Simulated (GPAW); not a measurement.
# TlBr (Pm-3m): G0W0 with GPAW, start to end

How does a plane-wave GW calculation on TlBr (Pm-3m) run from the first input to the gap?

Main program and level: GPAW 26.7.0; PBE and many-body steps on it, plane waves.

### 1. Set-up

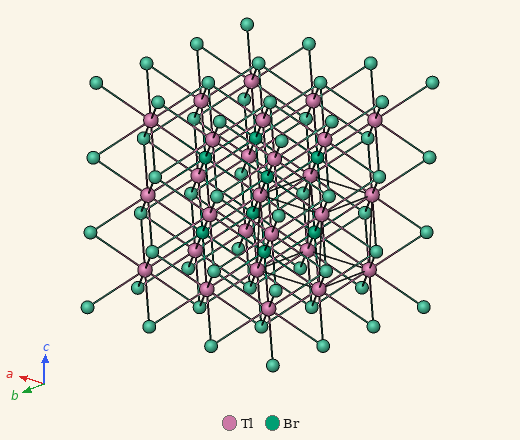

Start, viewed from a free direction; thallium pink, bromine teal. 2×2×2 cells are drawn. Some periodic images of atoms are drawn too.

The cell and positions come from the Crystallography Open Database and are kept as given unless a step says otherwise. Spin-orbit coupling is left out unless a step names it.

### 2. Ground state

This step: GPAW 26.7.0; DFT, PBE, plane waves, PAW.

The ground-state density comes first.

run.py reads:

```python
import json
import numpy as np
from gpaw.mpi import world
from ase import Atoms
from gpaw import GPAW, PW, FermiDirac

atoms = Atoms(['Tl', 'Br'],
    cell=[[3.9800000000, 0.0000000000, 0.0000000000],
      [0.0000000000, 3.9800000000, 0.0000000000],
      [0.0000000000, 0.0000000000, 3.9800000000]],
    scaled_positions=[[0.0000000000, 0.0000000000, 0.0000000000],
      [0.5000000000, 0.5000000000, 0.5000000000]],
    pbc=(True, True, True))
calc = GPAW(mode=PW(450),
    xc='PBE',
    kpts={'size': (6, 6, 6), 'gamma': True},
    occupations=FermiDirac(0.001),
    nbands=-7,
    convergence={'density': 1e-6, 'bands': -3},
    maxiter=100,
    txt='gs.txt')
atoms.calc = calc
res = {'energy': atoms.get_potential_energy()}
kpts = calc.get_ibz_k_points()
res['kpts'] = kpts
res['eigenvalues'] = [calc.get_eigenvalues(kpt=k) for k in range(len(kpts))]
res['n_electrons'] = calc.get_number_of_electrons()
calc.write('gs.gpw')

if world.rank == 0:
    with open('result.json', 'w') as f:
        json.dump(res, f, default=lambda x: x.tolist())
```

Command:

```sh
mpirun -n 4 gpaw python run.py
```

Numbers of over 12 decimals in the logs are rounded to 6 here.

What it wrote:

```text
__  _  _
 | _ |_)|_||  |
 |__||  | ||/\| - 26.7.0

Input parameters:
  mode=PW(ecut=450.000000),
  convergence={'density': 1e-06, 'bands': -3},
  kpts=MonkhorstPack(size=(6, 6, 6), gamma=True),
  maxiter=100,
  nbands=-7,
  occupations=Occupations(name='fermi-dirac', width=0.001, fixmagmom=False),
  xc=XC(name='PBE')
  [... matrices ...]
Diagonalizing LCAO Hamiltonian
Converting LCAO to pw mode
   .---------.
  /|         |
 * |         |
 | |   Br    |
 | |         |
 | .---------.
 |/         /
 Tl--------*

Atoms  # Å, Bohr magnetons
|   | symbol |        x |        y |        z |    initial magnetic moments |
| 0 |     Tl | 0.000000 | 0.000000 | 0.000000 | ( 0.0000,  0.0000,  0.0000) |
| 1 |     Br | 1.990000 | 1.990000 | 1.990000 | ( 0.0000,  0.0000,  0.0000) |

Unit cell  # Å
| periodic |        x |        y |        z |  lengths |    angles |
|      yes | 3.980000 | 0.000000 | 0.000000 | 3.980000 | 90.000000 |
|      yes | 0.000000 | 3.980000 | 0.000000 | 3.980000 | 90.000000 |
|      yes | 0.000000 | 0.000000 | 3.980000 | 3.980000 | 90.000000 |

Number of symmetries: 48
Symmetry operations  # r_c * U_cc + t_c -> r_c
|    | kind |            matrix            |
|  0 |  E   |  1, 0, 0,  0, 1, 0,  0, 0, 1 |
|  1 |  σ   |  1, 0, 0,  0, 1, 0,  0, 0,-1 |
|  2 |  σ   |  1, 0, 0,  0, 0, 1,  0, 1, 0 |
|  3 |  C4  |  1, 0, 0,  0, 0, 1,  0,-1, 0 |
|  4 |  C4  |  1, 0, 0,  0, 0,-1,  0, 1, 0 |
|  5 |  σ   |  1, 0, 0,  0, 0,-1,  0,-1, 0 |
|  6 |  σ   |  1, 0, 0,  0,-1, 0,  0, 0, 1 |
|  7 |  C2  |  1, 0, 0,  0,-1, 0,  0, 0,-1 |
|  8 |  σ   |  0, 1, 0,  1, 0, 0,  0, 0, 1 |
|  9 |  C2  |  0, 1, 0,  1, 0, 0,  0, 0,-1 |
| 10 |  C3  |  0, 1, 0,  0, 0, 1,  1, 0, 0 |
| 11 |  S6  |  0, 1, 0,  0, 0, 1, -1, 0, 0 |
| 12 |  S6  |  0, 1, 0,  0, 0,-1,  1, 0, 0 |
| 13 |  C3  |  0, 1, 0,  0, 0,-1, -1, 0, 0 |
| 14 |  C4  |  0, 1, 0, -1, 0, 0,  0, 0, 1 |
| 15 |  S4  |  0, 1, 0, -1, 0, 0,  0, 0,-1 |
| 16 |  C3  |  0, 0, 1,  1, 0, 0,  0, 1, 0 |
| 17 |  S6  |  0, 0, 1,  1, 0, 0,  0,-1, 0 |
| 18 |  σ   |  0, 0, 1,  0, 1, 0,  1, 0, 0 |
| 19 |  C4  |  0, 0, 1,  0, 1, 0, -1, 0, 0 |
| 20 |  C2  |  0, 0, 1,  0,-1, 0,  1, 0, 0 |
| 21 |  S4  |  0, 0, 1,  0,-1, 0, -1, 0, 0 |
| 22 |  S6  |  0, 0, 1, -1, 0, 0,  0, 1, 0 |
| 23 |  C3  |  0, 0, 1, -1, 0, 0,  0,-1, 0 |
| 24 |  S6  |  0, 0,-1,  1, 0, 0,  0, 1, 0 |
| 25 |  C3  |  0, 0,-1,  1, 0, 0,  0,-1, 0 |
| 26 |  C4  |  0, 0,-1,  0, 1, 0,  1, 0, 0 |
| 27 |  σ   |  0, 0,-1,  0, 1, 0, -1, 0, 0 |
| 28 |  S4  |  0, 0,-1,  0,-1, 0,  1, 0, 0 |
| 29 |  C2  |  0, 0,-1,  0,-1, 0, -1, 0, 0 |
| 30 |  C3  |  0, 0,-1, -1, 0, 0,  0, 1, 0 |
| 31 |  S6  |  0, 0,-1, -1, 0, 0,  0,-1, 0 |
| 32 |  C4  |  0,-1, 0,  1, 0, 0,  0, 0, 1 |
| 33 |  S4  |  0,-1, 0,  1, 0, 0,  0, 0,-1 |
| 34 |  S6  |  0,-1, 0,  0, 0, 1,  1, 0, 0 |
| 35 |  C3  |  0,-1, 0,  0, 0, 1, -1, 0, 0 |
| 36 |  C3  |  0,-1, 0,  0, 0,-1,  1, 0, 0 |
| 37 |  S6  |  0,-1, 0,  0, 0,-1, -1, 0, 0 |
| 38 |  σ   |  0,-1, 0, -1, 0, 0,  0, 0, 1 |
| 39 |  C2  |  0,-1, 0, -1, 0, 0,  0, 0,-1 |
| 40 |  σ   | -1, 0, 0,  0, 1, 0,  0, 0, 1 |
| 41 |  C2  | -1, 0, 0,  0, 1, 0,  0, 0,-1 |
| 42 |  C2  | -1, 0, 0,  0, 0, 1,  0, 1, 0 |
| 43 |  S4  | -1, 0, 0,  0, 0, 1,  0,-1, 0 |
| 44 |  S4  | -1, 0, 0,  0, 0,-1,  0, 1, 0 |
| 45 |  C2  | -1, 0, 0,  0, 0,-1,  0,-1, 0 |
| 46 |  C2  | -1, 0, 0,  0,-1, 0,  0, 0, 1 |
| 47 |  i   | -1, 0, 0,  0,-1, 0,  0, 0,-1 |

BZ-sampling:
  Number of BZ points: 216
  Number of IBZ points: 20

  Monkhorst-Pack size: [6, 6, 6]
  Monkhorst-Pack shift: [0.083333, 0.083333, 0.083333]

K-points  # in reciprocal-cell coordinates
|     |                                coordinates |     weight |
|   0 | (  0.00000000,   0.00000000,   0.00000000) | 0.00462963 |
|   1 | (  0.16666667,   0.00000000,   0.00000000) | 0.02777778 |
|   2 | (  0.16666667,   0.16666667,   0.00000000) | 0.05555556 |
|   3 | (  0.16666667,   0.16666667,   0.16666667) | 0.03703704 |
|   4 | (  0.33333333,   0.00000000,   0.00000000) | 0.02777778 |
|   5 | (  0.33333333,   0.16666667,   0.00000000) | 0.11111111 |
|   6 | (  0.33333333,   0.16666667,   0.16666667) | 0.11111111 |
|   7 | (  0.33333333,   0.33333333,   0.00000000) | 0.05555556 |
|   8 | (  0.33333333,   0.33333333,   0.16666667) | 0.11111111 |
|   9 | (  0.33333333,   0.33333333,   0.33333333) | 0.03703704 |
| ... |                                            |            |
|  19 | (  0.50000000,   0.50000000,   0.50000000) | 0.00462963 |

Plane wave coefficients: 1406
Cutoff: 450.000000 eV

Spin-components: 1 (collinear spins)
Bands:           17
Projectors:      11
Spin-degeneracy: 2
Datatype:        complex128

  Storage: CPU
  Wave functions: 7_382_080 bytes (1_845_520 per core)
  Projectors: 9_553_280 bytes (2_388_320 per core)
  [... matrices ...]
Parallelization:
  kpt:    4
  domain: 1
  band:   1

Density:
  Valence electrons: 20.0
  Components: 1
  Grid points: [20 20 20]
  Charge: 0.0  # |e|

Potential:
  Grid points: [20 20 20]

species:
  Tl:
    name:    Thallium
    Z:       81.0
    valence: 13
    core:    68
    charge:  0.0  # [|e|]
    compensation charges:
      type: gauss
      rc: 0.38  # [Å]
      lmax: 2
    cutoffs:
      filter: 2.11  # [Å]
      core: 2.55  # [Å]
    projectors
    | kind |    occ | energy [eV] | rcut [Å] |
    |   6s |  2.000 |      -9.493 |    1.212 |
    |   6p |  1.000 |      -2.379 |    1.270 |
    |   5d | 10.000 |     -15.517 |    1.191 |
    |    s |        |      17.718 |    1.212 |
    |    p |        |      24.832 |    1.270 |
    |    d |        |      11.695 |    1.191 |

    Using partial waves for Tl as LCAO basis

  Br:
    name:    Bromine
    Z:       35.0
    valence: 7
    core:    28
    charge:  0.0  # [|e|]
    compensation charges:
      type: gauss
      rc: 0.35  # [Å]
      lmax: 2
    cutoffs:
      filter: 1.98  # [Å]
      core: 2.38  # [Å]
    projectors
    | kind |    occ | energy [eV] | rcut [Å] |
    |   4s |  2.000 |     -20.121 |    1.111 |
    |   4p |  5.000 |      -7.861 |    1.111 |
    |    s |        |       7.091 |    1.111 |
    |    p |        |      19.351 |    1.111 |
    |    d |        |       0.000 |    1.111 |

    Using partial waves for Br as LCAO basis

Reference energy: -620947.228001  # eV

eigensolver:
  PPCG
  Converge bands: -3
  niter=2

density mixing:
  MSR1-Mixer
  Pratt-step length: 0.05
  Maximum mixing coefficient: 0.75
  Old densities: 10
  SVD Regularization: 0.005
  Good broyden scale: 1.0
  Trust region scale: 1.0
  Backstep threshold: 4.0
  History deletion threshold: 6.0
  Fourier metric: weight=20.0, sigma=0.015

occupation numbers:
  Fermi-Dirac:
    width: 0.0010  # eV

poisson solver:
  ecut: 3600.000000  # eV

xc functional:
  name: PBE with 2 nearest neighbor stencil

Initialization done in: 0.827 s

convergence criteria:
- Maximum integral of absolute [dens]ity change: 1e-06 electrons / valence electron
- Maximum [total energy] change in last 3 cyles: 0.0005 eV / valence electron
- Maximum integral of absolute [eigenst]ate change: 4e-08 eV^2 / valence electron
maximum number of iterations: 100

SCF iterations
|iter     |     time |      energy | eigst |  dens |
|iter:   1|  |   -5.966665 | +1.35 |       |
|iter:   2|  |   -5.915345 | +0.17 | -1.36 |
|iter:   3|  |   -5.725347 | -0.73 | -1.40 |
|iter:   4|  |   -5.725189 | -2.68 | -1.97 |
|iter:   5|  |   -5.725538c| -4.28 | -2.38 |
|iter:   6|  |   -5.725566c| -5.74 | -3.22 |
|iter:   7|  |   -5.725570c| -6.73 | -3.72 |
|iter:   8|  |   -5.725570c| -7.95c| -4.64 |
|iter:   9|  |   -5.725570c| -8.03c| -5.23 |
|iter:  10|  |   -5.725570c| -8.84c| -5.99 |
|iter:  11|  |   -5.725570c| -9.32c| -6.74c|

Converged in 11 steps
SCF loop duration: 1.590 s (0.145 s/step)
Energy contributions relative to reference atoms: (reference = -620947.228001)
  [... matrices ...]
Energy contributions:
  Kinetic:          13.714409
  Coulomb:         -14.036950
  Zero:              0.053438
  External:          0.000000
  Xc:               -5.456467
  Entropy:          -0.000000
  Spinorbit:         0.000000
  ----------------------------
  Free energy:      -5.725570
  Extrapolated:     -5.725570

dipole moment: (-16.492910, -16.492910, -16.492910)  # |e|*Ang

Fermi level: 4.020
Eigenvalues  # (at kpt = [0.000, 0.000, 0.000])
| band index |      eig [eV] | occ [0-2] |
|          0 |       -10.580 |     2.000 |
|        ... |               |           |
|          2 |        -6.948 |     2.000 |
|          3 |        -6.774 |     2.000 |
|          4 |        -6.774 |     2.000 |
|          5 |        -6.774 |     2.000 |
|          6 |        -1.454 |     2.000 |
|          7 |         1.839 |     2.000 |
|          8 |         1.839 |     2.000 |
|          9 |         1.839 |     2.000 |
|         10 |        10.163 |     0.000 |
|         11 |        10.163 |     0.000 |
|         12 |        10.334 |     0.000 |
|         13 |        10.334 |     0.000 |
|         14 |        10.334 |     0.000 |
|         15 |        14.352 |     0.000 |
|         16 |        16.611 |     0.000 |

Gap: 1.811 eV
Transition (v -> c):
  (s=0, k=10, n=9, [0.50, 0.00, 0.00]) -> (s=0, k=10, n=10, [0.50, 0.00, 0.00])
No difference between direct/indirect transitions
# Writing to gs.gpw (mode='')
  [... matrices ...]
```

The job ended after 3.9 s (4 MPI ranks of Arm Neoverse V2, shared host; peak memory 0.58 GiB).

This step gave:

* total energy: -5.726 eV
* gap: 1.811 eV
* k of the valence top: 0.5, 0, 0
* k of the conduction bottom: 0.5, 0, 0
* least direct gap: 1.811 eV

The gap is direct, at (0.500, 0.000, 0.000).

### 3. Bands along the symmetry lines

Levels along a band path, at the cheap level, show where the edges lie and whether the meshes to come will hold them.

run.py reads:

```python
import json
import numpy as np
from gpaw.mpi import world
from gpaw import GPAW

path = [[0.000000, 0.000000, 0.000000],
    [0.000000, 0.062500, 0.000000],
    [0.000000, 0.125000, 0.000000],
    [0.000000, 0.187500, 0.000000],
    [0.000000, 0.250000, 0.000000],
    [0.000000, 0.312500, 0.000000],
    [0.000000, 0.375000, 0.000000],
    [0.000000, 0.437500, 0.000000],
    [0.000000, 0.500000, 0.000000],
    [0.062500, 0.500000, 0.000000],
    [0.125000, 0.500000, 0.000000],
    [0.187500, 0.500000, 0.000000],
    [0.250000, 0.500000, 0.000000],
    [0.312500, 0.500000, 0.000000],
    [0.375000, 0.500000, 0.000000],
    [0.437500, 0.500000, 0.000000],
    [0.500000, 0.500000, 0.000000],
    [0.437500, 0.437500, 0.000000],
    [0.375000, 0.375000, 0.000000],
    [0.312500, 0.312500, 0.000000],
    [0.250000, 0.250000, 0.000000],
    [0.187500, 0.187500, 0.000000],
    [0.125000, 0.125000, 0.000000],
    [0.062500, 0.062500, 0.000000],
    [0.000000, 0.000000, 0.000000],
    [0.062500, 0.062500, 0.062500],
    [0.125000, 0.125000, 0.125000],
    [0.187500, 0.187500, 0.187500],
    [0.250000, 0.250000, 0.250000],
    [0.312500, 0.312500, 0.312500],
    [0.375000, 0.375000, 0.375000],
    [0.437500, 0.437500, 0.437500],
    [0.500000, 0.500000, 0.500000],
    [0.437500, 0.500000, 0.437500],
    [0.375000, 0.500000, 0.375000],
    [0.312500, 0.500000, 0.312500],
    [0.250000, 0.500000, 0.250000],
    [0.187500, 0.500000, 0.187500],
    [0.125000, 0.500000, 0.125000],
    [0.062500, 0.500000, 0.062500],
    [0.000000, 0.500000, 0.000000],
    [0.500000, 0.500000, 0.500000],
    [0.500000, 0.500000, 0.437500],
    [0.500000, 0.500000, 0.375000],
    [0.500000, 0.500000, 0.312500],
    [0.500000, 0.500000, 0.250000],
    [0.500000, 0.500000, 0.187500],
    [0.500000, 0.500000, 0.125000],
    [0.500000, 0.500000, 0.062500],
    [0.500000, 0.500000, 0.000000]]
calc = GPAW('gs.gpw').fixed_density(kpts=path,
    symmetry='off',
    nbands=20,
    convergence={'bands': 16},
    txt='bands.txt')
res = {}
kpts = calc.get_ibz_k_points()
res['kpts'] = kpts
res['eigenvalues'] = [calc.get_eigenvalues(kpt=k) for k in range(len(kpts))]
res['n_electrons'] = calc.get_number_of_electrons()

if world.rank == 0:
    with open('result.json', 'w') as f:
        json.dump(res, f, default=lambda x: x.tolist())
```

Command:

```sh
mpirun -n 4 gpaw python run.py
```

What it wrote:

```text
Diagonalizing LCAO Hamiltonian
Converting LCAO to pw mode
convergence criteria:
- Maximum integral of absolute [eigenst]ate change: 4e-08 eV^2 / valence electron
maximum number of iterations: 100

SCF iterations
|iter     |     time |      energy | eigst |  dens |
|iter:   1|  |             | +1.80 |       |
|iter:   2|  |             | +0.63 |       |
|iter:   3|  |             | -0.25 |       |
[...]
|iter:   9|  |             | -6.13 |       |
|iter:  10|  |             | -6.92 |       |
|iter:  11|  |             | -7.42c|       |
SCF steps: 11
  __  _  _
 | _ |_)|_||  |
 |__||  | ||/\| - 26.7.0

Input parameters:
  mode=PW(ecut=450.000000),
  convergence={'bands': 16},
  gpts=array([20, 20, 20]),
  kpts=KPoints(kpts=array([[0.    , 0.    , 0.    ],
         [0.    , 0.0625, 0.    ],
         [0.    , 0.125 , 0.    ],
         [0.    , 0.1875, 0.    ],
         [0.    , 0.25  , 0.    ],
         [0.    , 0.3125, 0.    ],
         [0.    , 0.375 , 0.    ],
         [0.    , 0.4375, 0.    ],
[...]
[0.0625, 0.5   , 0.    ],
[...]
[0.1875, 0.5   , 0.    ],
[...]
[0.3125, 0.5   , 0.    ],
[...]
[0.4375, 0.5   , 0.    ],
[...]
[0.4375, 0.4375, 0.    ],
[...]
[0.3125, 0.3125, 0.    ],
[...]
[0.1875, 0.1875, 0.    ],
[...]
[0.0625, 0.0625, 0.    ],
[...]
[0.0625, 0.0625, 0.0625],
[...]
[0.1875, 0.1875, 0.1875],
[...]
[0.3125, 0.3125, 0.3125],
[...]
[0.4375, 0.4375, 0.4375],
[...]
[0.4375, 0.5   , 0.4375],
[...]
[0.3125, 0.5   , 0.3125],
[...]
[0.1875, 0.5   , 0.1875],
[...]
[0.0625, 0.5   , 0.0625],
[...]
[0.5   , 0.5   , 0.4375],
[...]
[0.5   , 0.5   , 0.3125],
         [0.5   , 0.5   , 0.25  ],
         [0.5   , 0.5   , 0.1875],
         [0.5   , 0.5   , 0.125 ],
         [0.5   , 0.5   , 0.0625],
         [0.5   , 0.5   , 0.    ]])),
  maxiter=100,
  nbands=20,
  occupations=Occupations(name='fermi-dirac', width=0.001, fixmagmom=False),
  parallel={},
  symmetry=Symmetry(point_group=False, time_reversal=False),
  xc=XC(name='PBE')
  [... matrices ...]
timing:  # [seconds]
  Total: 0.021  # ━━━━━━━━━━━━━━━━━━━━━━━━━━━━━━━━━━━━━━━━━━━━━━━━━━━━━━━━━━━
```

The job ended after 5.5 s (4 MPI ranks; peak memory 0.66 GiB; 22 s of CPU time).

This step gave:

```yaml
gap: 1.811 eV
k_of_the_valence_top: 0, 0.5, 0
k_of_the_conduction_bottom: 0, 0.5, 0
least_direct_gap: 1.811 eV
```

The gap is 1.811 eV, as in the run before at this level.

The electronic bands at the labelled points (eV, zero at the top of the highest filled band):

| point | band 7 | band 8 | band 9 | band 10 | band 11 | band 12 | band 13 | band 14 |
| --- | --- | --- | --- | --- | --- | --- | --- | --- |
| Γ | -4.63 | -1.33 | -1.33 | -1.33 | 6.99 | 6.99 | 7.16 | 7.16 |
| X | -5.53 | -0.83 | -0.83 | 0.00 | 1.81 | 5.71 | 5.71 | 7.99 |
| M | -3.72 | -2.96 | -2.96 | -0.75 | 4.82 | 4.82 | 7.32 | 7.67 |
| Γ | -4.63 | -1.33 | -1.33 | -1.33 | 6.99 | 6.99 | 7.16 | 7.16 |
| R | -2.71 | -1.95 | -1.95 | -1.95 | 2.09 | 2.09 | 2.09 | 12.79 |
| X | -5.53 | -0.83 | -0.83 | 0.00 | 1.81 | 5.71 | 5.71 | 7.99 |
| jump to R | -2.71 | -1.95 | -1.95 | -1.95 | 2.09 | 2.09 | 2.09 | 12.79 |
| M | -3.72 | -2.96 | -2.96 | -0.75 | 4.82 | 4.82 | 7.32 | 7.67 |

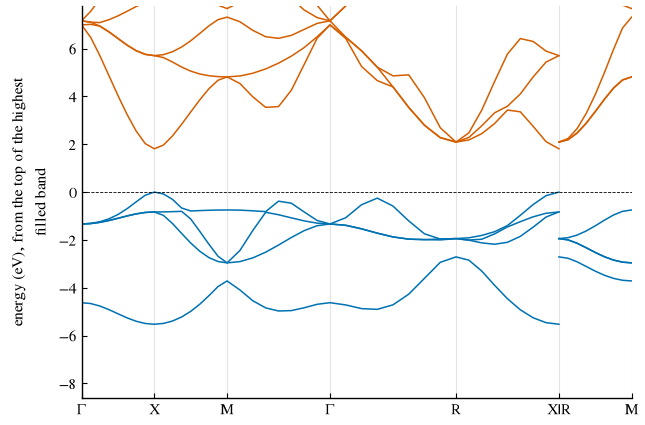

Electronic bands along the path; lines of filled and empty bands in two colours.

### 4. Empty states on the mesh, 4×4×4 mesh, 947 bands

The sums over transitions need many empty states on a uniform mesh; this step solves for them.

run.py reads:

```python
import json
import numpy as np
from gpaw.mpi import world
from gpaw import GPAW

calc = GPAW('gs.gpw').fixed_density(kpts={'size': (4, 4, 4), 'gamma': True},
    parallel={'domain': 1, 'band': 1},
    txt='nscf.txt')
calc.diagonalize_full_hamiltonian(nbands=947)
calc.write('full.gpw', mode='all')
res = {}
kpts = calc.get_ibz_k_points()
res['kpts'] = kpts
res['eigenvalues'] = [calc.get_eigenvalues(kpt=k) for k in range(len(kpts))]
res['n_electrons'] = calc.get_number_of_electrons()

if world.rank == 0:
    with open('result.json', 'w') as f:
        json.dump(res, f, default=lambda x: x.tolist())
```

Command:

```sh
mpirun -n 4 gpaw python run.py
```

What it wrote:

```text
Diagonalizing LCAO Hamiltonian
Converting LCAO to pw mode
convergence criteria:
- Maximum integral of absolute [eigenst]ate change: 4e-08 eV^2 / valence electron
maximum number of iterations: 100

SCF iterations
|iter     |     time |      energy | eigst |  dens |
|iter:   1|  |             | +1.07 |       |
|iter:   2|  |             | +0.19 |       |
|iter:   3|  |             | -0.20 |       |
[...]
|iter:   7|  |             | -5.45 |       |
|iter:   8|  |             | -6.47 |       |
|iter:   9|  |             | -7.52c|       |
SCF steps: 9
  __  _  _
 | _ |_)|_||  |
 |__||  | ||/\| - 26.7.0

Input parameters:
  mode=PW(ecut=450.000000),
  convergence={'density': 1e-06, 'bands': -3},
  gpts=array([20, 20, 20]),
  kpts=MonkhorstPack(size=(4, 4, 4), gamma=True),
  maxiter=100,
  nbands=17,
  occupations=Occupations(name='fermi-dirac', width=0.001, fixmagmom=False),
  parallel={'domain': 1, 'band': 1},
  xc=XC(name='PBE')
Matrix size: 1357x1357
# Writing to full.gpw (mode='all')
  [... matrices ...]

timing:  # [seconds]
  Total: 11.765  # ━━━━━━━━━━━━━━━━━━━━━━━━━━━━━━━━━━━━━━━━━━━━━━━━━━━━━━━━━━
```

Wall time 15 s (4 MPI ranks); peak memory 1.3 GiB; 59 s of CPU time.

This step gave:

| Quantity | Value |
| --- | --- |
| gap | 1.811 eV |
| k of the valence top | 0.5, 0, 0 |
| k of the conduction bottom | 0.5, 0, 0 |
| least direct gap | 1.811 eV |
| k points computed | 10 |
| lowest point of the top converged band, above the valence top | 339.4476 eV |

On this mesh the gap is 1.811 eV.

[end of part 1 of 2]

[Paths, hosts, dates, memory and timing lines, banners, echoed tables and standing remarks are left out of the program output.]

[Logs are printed without paths, hosts, clocks, repeated set-up lines and the standing remarks that a program may print on its own settings, such as how far it seeks lower states.]

[Runs of the session that timed out or met a known fault of the program may be left out.]

[Hosts, paths, dates, database ids (printed as entryN), source tags and the programs' standing remarks are cut or masked in the printed files.]
